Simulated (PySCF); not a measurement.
# CH4O (methanol) at wB97X-V/STO-3G

What is the energy change on altering one bond length of CH4O (methanol) at wB97X-V/STO-3G? Input form: a Python script.

The results are computed with PySCF 2.14.0.

**Measured values to compare with.**

From NIST CCCBDB, for the gas: dipole moment 1.7 D.

The session ends by setting its results against them.

## 1. The system as given

CH4O has 6 atoms, charge 0, and is taken as a singlet. As SMILES, `CO`. The coordinates come from a PBE0-D4/def2-TZVP relaxation.

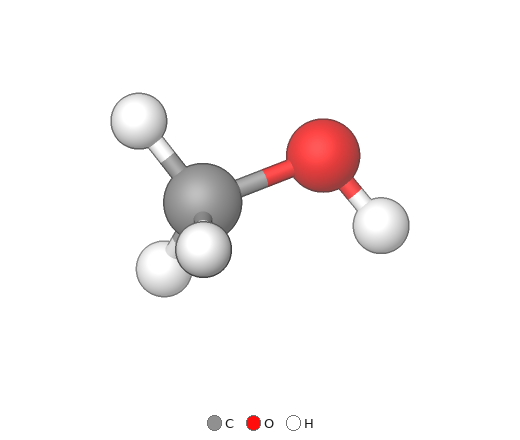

The structure, seen from a chosen angle (carbon grey, oxygen red, hydrogen white).

## 2. The energy at wB97X-V/STO-3G

The input, calc.py:

```python
from pyscf import gto, dft

mol = gto.M(
    atom='''
C       -0.088400      -0.207400      -0.275700
O       -0.165000       0.316500       1.030100
H       -0.864700      -0.968400      -0.360900
H        0.878800      -0.683600      -0.479200
H       -0.272700       0.554400      -1.043400
H        0.512100       0.988500       1.129100
''',
    basis='sto-3g',
    verbose=3,
    max_memory=1860,
    spin=0,
)

myscf = dft.RKS(mol)
myscf.xc = 'wb97x-v'
myscf.nlcgrids.level = 1
myscf.conv_tol = 1e-10
myscf.grids.level = 5
myscf.kernel()
if not myscf.converged:
    myscf = myscf.newton().run(myscf.mo_coeff, myscf.mo_occ)

e_tot = myscf.e_tot
print('E(%s) = %.9f' % ('WB97X-V', e_tot))
```

Run with:

```bash
$ OMP_NUM_THREADS=1 python calc.py
```

The log of the run:

```text
converged SCF energy = -114.149753080611
E(WB97X-V) = -114.149753081
```

Wall time 14 s (1 thread of Arm Neoverse V2, shared host); peak memory 0.18 GiB.

## 3. The distorted shape at the same level

The input, geometry.xyz:

```xyz
6
CH4O
C     -0.050100    -0.469353    -0.928608
O     -0.165000     0.316500     1.030100
H     -0.826400    -1.230353    -1.013808
H      0.917100    -0.945553    -1.132108
H     -0.234400     0.292447    -1.696308
H      0.512100     0.988500     1.129100
```

The input, job.py:

```python
from pyscf import gto, dft

mol = gto.M(
    atom='geometry.xyz',
    basis='sto-3g',
    verbose=3,
    spin=0,
    max_memory=1860,
    charge=0,
)

calc0 = dft.RKS(mol)
calc0.xc = 'wb97x-v'
calc0.conv_tol = 1e-10
calc0.nlcgrids.level = 1
calc0.grids.level = 5
calc0.kernel()
if not calc0.converged:
    calc0 = calc0.newton().run(calc0.mo_coeff, calc0.mo_occ)

etot = calc0.e_tot
print(f'total energy: {etot:.8f} hartree')
```

Run with:

```bash
$ OMP_NUM_THREADS=1 python job.py
```

The log of the run:

```text
converged SCF energy = -114.009078122403
total energy: -114.00907812 hartree
```

Wall time 14 s (1 thread of Arm Neoverse V2, shared host); peak memory 0.18 GiB.

## 4. What came out

Level: wB97X-V/STO-3G.

```
                                                         quantity          value
                                        first shape: total energy  -114.14975 Eh
                                       first shape: dipole moment         1.38 D
                                         first shape: HOMO energy       -6.70 eV
                                         first shape: LUMO energy       12.28 eV
                                       first shape: HOMO–LUMO gap       18.98 eV
                                    distorted shape: total energy  -114.00908 Eh
                                   distorted shape: dipole moment         1.39 D
                                     distorted shape: HOMO energy       -6.73 eV
                                     distorted shape: LUMO energy        3.48 eV
                                   distorted shape: HOMO–LUMO gap       10.20 eV
energy change with the C1–O2 bond stretched from 1.409 to 2.114 Å       3.828 eV
```

In words: One bond (distorted shape) is far stretched, which a spin-restricted single reference describes badly; a broken-symmetry solution may lie lower. With the C1–O2 bond stretched from 1.409 to 2.114 Å the energy rises by 3.83 eV (369 kJ/mol). The first shape isn't relaxed at this level, so the change isn't measured from a minimum. A restricted reference can't describe the breaking bond well at this length. The measured dipole moment is 1.70 D (NIST CCCBDB); the computed value is 0.32 D (19 %) too low.
